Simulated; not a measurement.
# Refractive index and extinction of SrO

SrO in the cubic space group Fm3̄m; a = 5.133 Å. The response was computed with PBE, from independent transitions between the bands, on a mesh of 12 × 12 × 12 k-points, with Gaussian lines of 0.25 eV full width. The curves follow from the dielectric function.

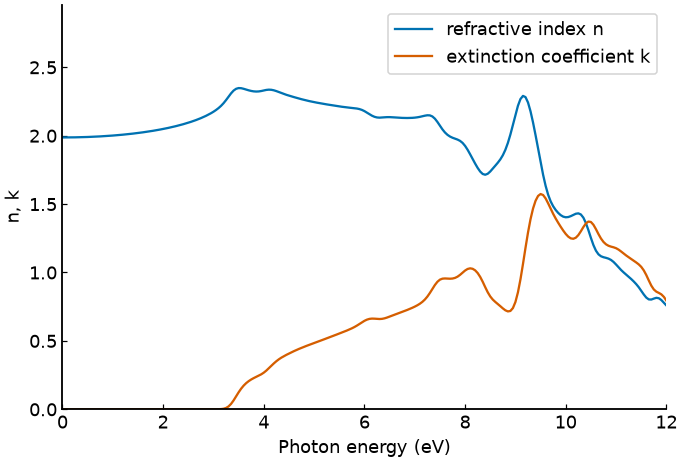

Far below the gap n is 1.99, and at 2 eV it has grown to 2.05. The smallest vertical gap on the mesh is 3.38 eV. k, which sets how fast the wave dies away, is largest at 9.5 eV (1.57).

Small bumps, above all near the onset, can be left over from the k-mesh. Excitons, which would raise the index near the gap, are left out. Local fields are left out too. PBE as a rule gives too small a gap, and with it too large a refractive index.

Cost of the run (SCF and optical response, PBE, SrO, 2 atoms, k-mesh 8×8×8, cutoff 420 eV, dense mesh 12×12×12): 3.2 s of wall time on 4 threads of Arm Neoverse V2, shared host.
